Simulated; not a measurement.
# AlNH+ (triplet): wave-function methods side by side, 6-31G, part 2 of 2

Gaussian basis; 6-31G, core rule «outside noble gas», up to 6 orbitals frozen. Earlier steps stand in the parts before.

## Step 12: CASSCF and MRCISD+Q, 8 electrons in 9 orbitals

in.yaml

```yaml
crystal:
  periodic: [false, false, false]
  atoms:
    - {symbol: Al, position_ang: [0.000000, -0.104664, 0.617425]}
    - {symbol: N, position_ang: [0.000000, 0.107524, -1.289743]}
    - {symbol: H, position_ang: [0.000000, 1.307572, 1.394905]}
basis:
  gaussian: {orbitals: 6-31G}
total_charge: 1
magnetization: {spin_polarized: false, initial_magnetization: 2}
correlation: {method: fic_mrcisd_q, electrons: outside_noble_gas, active_space: {window: {electrons: 8, orbitals: 9}, shells: [{species: Al, l: s, shell: 3}, {species: Al, l: p, shell: 3}, {species: H, l: s, shell: 1}, {species: "N", l: s, shell: 2}, {species: "N", l: p, shell: 2}]}}
```

The run is started by

```console
$ dft run in.yaml --threads 1 --pin off --events-out ev --progress --plain --max-ram 2393MiB
```

Log, cut to the lines that bear on the results:

```text
Functional definition: HF
  name "HF"
  cite "Fock, Z. Phys. 61, 126 (1930) doi:10.1007/BF01340294"
  parent pbe
[...]
515 factors; integrals over basis functions are off by at most 1.0e-7 eV
[...]
mean field -8068.18167864 eV, -296.5002078800 hartree, gradient 3.0e-6 eV, S^2 2.000000; 7 other end points of the search recorded, 0 dependent functions left out
reference -8068.18167864 eV, -296.5002078800 hartree; 11, 9 occupied and 13, 15 virtual orbitals, 515 factors
state -8070.68855145 eV, -296.5923337566 hartree
contracted CI cycle   1: correlation 0.00000000 eV, 0.0000000000 hartree, residual 7.20e0 eV
contracted CI cycle   2: correlation -0.85268268 eV, -0.0313355105 hartree, residual 1.60e0 eV
contracted CI cycle   3: correlation -0.89657241 eV, -0.0329484284 hartree, residual 4.34e-1 eV
contracted CI cycle   4: correlation -0.90009954 eV, -0.0330780478 hartree, residual 1.29e-1 eV
contracted CI cycle   5: correlation -0.90038824 eV, -0.0330886573 hartree, residual 3.64e-2 eV
contracted CI cycle   6: correlation -0.90041301 eV, -0.0330895679 hartree, residual 1.10e-2 eV
contracted CI cycle   7: correlation -0.90041514 eV, -0.0330896459 hartree, residual 3.16e-3 eV
contracted CI cycle   8: correlation -0.90041530 eV, -0.0330896521 hartree, residual 8.72e-4 eV
state -8070.68855145 eV, -296.5923337566 hartree; corrected -8071.60603712 eV, -296.6260507332 hartree
Total energy: -8071.60603712 eV, -296.6260507332 hartree
Checks for a lower state left out: starts, orbital_swaps
```

Wall time 3.4 s (1 thread of Arm Neoverse V2, shared host); peak memory 0.31 GiB.

From the report: 7,840 determinants; active occupations 1.99, 1.96, 1.85, 1.00, 0.99, 0.16, 0.03, 0.01, 0.01.

## Step 13: CASSCF and NEVPT4(SD), 8 electrons in 9 orbitals

in.yaml

```yaml
crystal:
  periodic: [false, false, false]
  atoms:
    - {symbol: Al, position_ang: [0.000000, -0.104664, 0.617425]}
    - {symbol: N, position_ang: [0.000000, 0.107524, -1.289743]}
    - {symbol: H, position_ang: [0.000000, 1.307572, 1.394905]}
basis:
  gaussian: {orbitals: 6-31G}
total_charge: 1
magnetization: {spin_polarized: false, initial_magnetization: 2}
correlation: {method: fic_nevpt4_sd, electrons: outside_noble_gas, active_space: {window: {electrons: 8, orbitals: 9}, shells: [{species: Al, l: s, shell: 3}, {species: Al, l: p, shell: 3}, {species: H, l: s, shell: 1}, {species: "N", l: s, shell: 2}, {species: "N", l: p, shell: 2}]}}
```

Same command.

Log, cut to the lines that bear on the results:

```text
Functional definition: HF
  name "HF"
  cite "Fock, Z. Phys. 61, 126 (1930) doi:10.1007/BF01340294"
  parent pbe
[...]
515 factors; integrals over basis functions are off by at most 1.0e-7 eV
[...]
mean field -8068.18167864 eV, -296.5002078800 hartree, gradient 3.0e-6 eV, S^2 2.000000; 7 other end points of the search recorded, 0 dependent functions left out
reference -8068.18167864 eV, -296.5002078800 hartree; 11, 9 occupied and 13, 15 virtual orbitals, 515 factors
state -8070.68855145 eV, -296.5923337566 hartree
state -8070.68855145 eV, -296.5923337566 hartree; corrected -8071.57744244 eV, -296.6249998979 hartree
Total energy: -8071.57744244 eV, -296.6249998979 hartree
Checks for a lower state left out: starts, orbital_swaps
```

It took 3.2 s on 1 thread of Arm Neoverse V2, shared host; peak memory 0.31 GiB.

From the report: 7,840 determinants; active occupations 1.99, 1.96, 1.85, 1.00, 0.99, 0.16, 0.03, 0.01, 0.01.

## Step 14: CASSCF and NEVPT2, 8 electrons in 9 orbitals

in.yaml

```yaml
crystal:
  periodic: [false, false, false]
  atoms:
    - {symbol: Al, position_ang: [0.000000, -0.104664, 0.617425]}
    - {symbol: N, position_ang: [0.000000, 0.107524, -1.289743]}
    - {symbol: H, position_ang: [0.000000, 1.307572, 1.394905]}
basis:
  gaussian: {orbitals: 6-31G}
total_charge: 1
magnetization: {spin_polarized: false, initial_magnetization: 2}
correlation: {method: sc_nevpt2, electrons: outside_noble_gas, active_space: {window: {electrons: 8, orbitals: 9}, shells: [{species: Al, l: s, shell: 3}, {species: Al, l: p, shell: 3}, {species: H, l: s, shell: 1}, {species: "N", l: s, shell: 2}, {species: "N", l: p, shell: 2}]}}
```

Same command.

Log, cut to the lines that bear on the results:

```text
Functional definition: HF
  name "HF"
  cite "Fock, Z. Phys. 61, 126 (1930) doi:10.1007/BF01340294"
  parent pbe
[...]
515 factors; integrals over basis functions are off by at most 1.0e-7 eV
[...]
mean field -8068.18167864 eV, -296.5002078800 hartree, gradient 3.0e-6 eV, S^2 2.000000; 7 other end points of the search recorded, 0 dependent functions left out
reference -8068.18167864 eV, -296.5002078800 hartree; 11, 9 occupied and 13, 15 virtual orbitals, 515 factors
state -8070.68855145 eV, -296.5923337566 hartree
state -8070.68855145 eV, -296.5923337566 hartree; corrected -8071.37056067 eV, -296.6173971331 hartree
Total energy: -8071.37056067 eV, -296.6173971331 hartree
Checks for a lower state left out: starts, orbital_swaps
```

It took 2.4 s on 1 thread of Arm Neoverse V2, shared host.

From the report: 7,840 determinants; active occupations 1.99, 1.96, 1.85, 1.00, 0.99, 0.16, 0.03, 0.01, 0.01.

## Step 15: Full CI

in.yaml

```yaml
crystal:
  periodic: [false, false, false]
  atoms:
    - {symbol: Al, position_ang: [0.000000, -0.104664, 0.617425]}
    - {symbol: N, position_ang: [0.000000, 0.107524, -1.289743]}
    - {symbol: H, position_ang: [0.000000, 1.307572, 1.394905]}
basis:
  gaussian: {orbitals: 6-31G}
total_charge: 1
magnetization: {spin_polarized: false, initial_magnetization: 2}
correlation: {method: fci, electrons: outside_noble_gas}
```

Launched as before.

Log, cut to the lines that bear on the results:

```text
Functional definition: HF
  name "HF"
  cite "Fock, Z. Phys. 61, 126 (1930) doi:10.1007/BF01340294"
  parent pbe
[...]
515 factors; integrals over basis functions are off by at most 1.0e-7 eV
[...]
mean field -8068.18167864 eV, -296.5002078800 hartree, gradient 3.0e-6 eV, S^2 2.000000; 7 other end points of the search recorded, 0 dependent functions left out
[...]
determinant -8068.18167864 eV, -296.5002078800 hartree, with singles and doubles -8071.47013697 eV, -296.6210564945 hartree
determinant -8066.55389692 eV, -296.4403880051 hartree, with singles and doubles -8069.87785385 eV, -296.5625411694 hartree
unrestricted determinant -8069.01100850 eV, -296.5306851903 hartree, S^2 2.7217
6 core orbitals not correlated: weight in the atoms' cores, before any rotation towards them, 1.000 or more for the frozen orbitals, at most 0.000 for the correlated occupied ones
reference -8068.18167864 eV, -296.5002078800 hartree; 5, 3 occupied and 13, 15 virtual orbitals, 515 factors
state -8071.65787065 eV, -296.6279555801 hartree
Total energy: -8071.65787065 eV, -296.6279555801 hartree
```

Run time: 21 s. Hardware: 1 thread of Arm Neoverse V2, shared host; peak memory 0.47 GiB.

From the report: 4,681,152 determinants, symmetry A''.

## Step 16: Natural occupations

Natural occupations of the FCI state about the gap (report; correlated orbitals 1 to 10): 1.980, 1.943, 1.811, 0.992, 0.989, 0.189, 0.030, 0.022, 0.020, 0.009. The count of effectively unpaired electrons, Σ n²(2 − n)², is 2.26; a single determinant of this spin has 2.

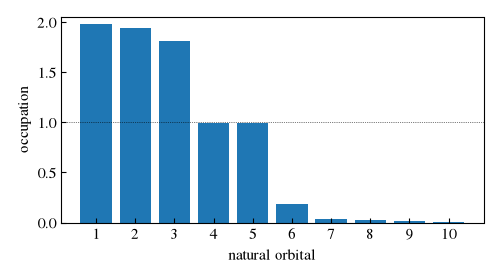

Natural occupations of the FCI state.

## Step 17: All levels against the top one

The yardstick is full CI for this spin, exact in this basis with these frozen cores. Rows without a time come out of other runs: HF, MP2 and CCSD of CCSD(T), CCSDT of CCSDT(Q), CASSCF and MRCISD of the multireference runs.

Differences are taken before rounding.

| method | energy from the lowest RHF (meV) | from FCI (meV) | time |
| --- | --- | --- | --- |
| RHF | 0.0 | +3476.3 |  |
| UHF | -829.3 | +2647.0 |  |
| RMP2 | -2490.7 | +985.6 |  |
| UMP2 | -2388.8 | +1087.5 |  |
| CISD | -3122.8 | +353.5 | 0.48 s |
| RCCSD | -3312.6 | +163.7 |  |
| UCCSD | -3334.1 | +142.2 |  |
| RCCSD(T) | -3428.6 | +47.7 | 1 s |
| UCCSD(T) | -3410.7 | +65.6 | 1.2 s |
| BCCD(T) | -3413.6 | +62.7 | 1.2 s |
| RCCSDT | -3466.4 | +9.9 |  |
| UCCSDT | -3466.8 | +9.5 |  |
| CISDTQ | -3467.0 | +9.3 | 3.4 s |
| RCCSDT(Q) | -3476.0 | +0.3 | 3.3 s |
| UCCSDT(Q) | -3478.0 | -1.7 | 3.2 s |
| RCCSDTQ | -3476.4 | -0.1 | 31 s |
| UCCSDTQ | -3477.0 | -0.7 | 34 s |
| CASSCF valence | -2507.0 | +969.3 |  |
| NEVPT2 valence | -3189.0 | +287.3 | 2.4 s |
| NEVPT4(SD) valence | -3395.9 | +80.4 | 3.2 s |
| MRCISD valence | -3407.4 | +68.9 |  |
| MRCISD+Q valence | -3424.4 | +51.8 | 3.4 s |
| FCI | -3476.3 | 0 | 21 s |

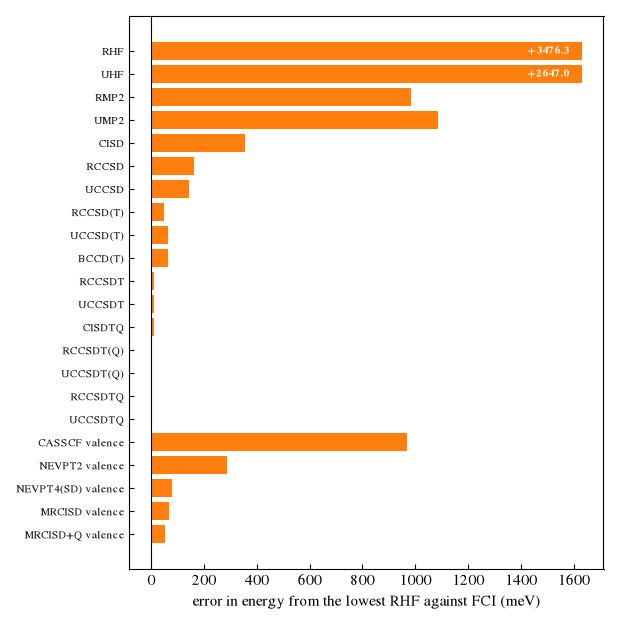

Error of each method against FCI. Bars with a number in them are cut short.

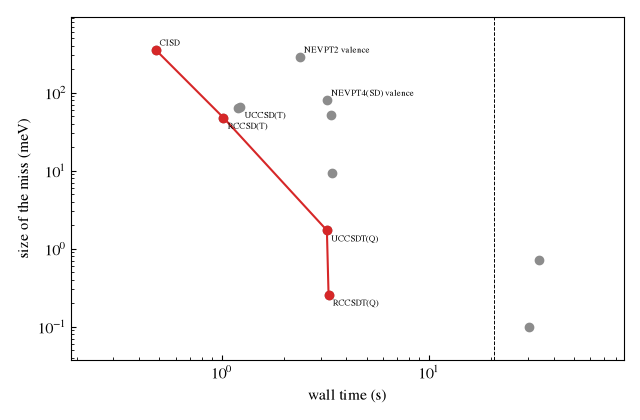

Accuracy for the time spent; red marks the levels that beat every quicker one drawn (of those quicker than the yardstick), and the dashed line is the time of FCI. Only those levels and the largest misses are named. Misses under 0.1 meV are drawn at that value. Times are from a shared host.

## Step 18: Outcome

What follows sums up all 2 parts.

| quantity | value |
| --- | --- |
| FCI below the RHF energy | -3.4763 eV |
| RMP2 from FCI | +985.6 meV |
| UMP2 from FCI | +1087.5 meV |
| RCCSD from FCI | +163.7 meV |
| RCCSD(T) from FCI | +47.7 meV |
| UCCSD(T) from FCI | +65.6 meV |
| RCCSDT(Q) from FCI | +0.3 meV |
| UCCSDT(Q) from FCI | -1.7 meV |
| NEVPT2 valence from FCI | +287.3 meV |
| NEVPT4(SD) valence from FCI | +80.4 meV |
| MRCISD+Q valence from FCI | +51.8 meV |
| levels within 1 kcal/mol (43 meV) | RCCSDT, UCCSDT, CISDTQ, RCCSDT(Q), UCCSDT(Q), RCCSDTQ, UCCSDTQ |
| T1 diagnostic | 0.079 |
| effectively unpaired electrons | 2.26 |

**Reading.** RCCSD(T) misses by +47.7 meV, 1.4 % of the correlation energy. The occupations show some static correlation. Of the multireference levels listed MRCISD+Q valence comes nearest in total energy (+51.8 meV), which doesn't show that its space is the better one. These misses are within one basis, not against nature; the frozen cores of restricted and unrestricted runs differ, which can shift their rows.

RCCSDT(Q) reaches 0.3 meV from the reference in 3.3 s, where FCI took 21 s; the quickest level in the cost chart, CISD, takes 0.48 s and misses by 353.5 meV.
